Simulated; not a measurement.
# Which axis? Three views of Ba₂Bi₃

Ba₂Bi₃ in the orthorhombic space group Immm; a = 4.716 Å, b = 7.742 Å and c = 9.953 Å. Cell and atoms were relaxed with LDA.

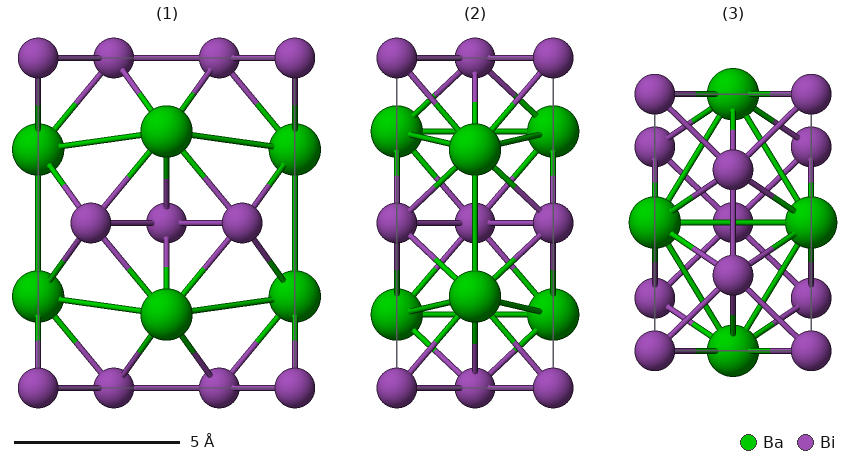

**Panel (1) looks down which axis?** Down a: its outline is spanned by b and c (7.74 by 9.95 Å), which the scale bar confirms.

**Panel (2) looks down which axis?** Down b: its outline is spanned by a and c (4.72 by 9.95 Å), which the scale bar confirms.

**Panel (3) looks down which axis?** Down c: its outline is spanned by a and b (4.72 by 7.74 Å), which the scale bar confirms.

Atoms that lie behind one another merge in such a view: the 25 balls drawn show at 17 places down a, 15 places down b and 15 places down c.

Whether Ba₂Bi₃ takes this structure at room conditions isn't tested here.

Measured cost: 3.4 min on 1 thread of Arm Neoverse V2, shared host (cell relaxation, LDA, Ba2Bi3, 5 atoms, k-mesh 9×9×9, cutoff 420 eV).
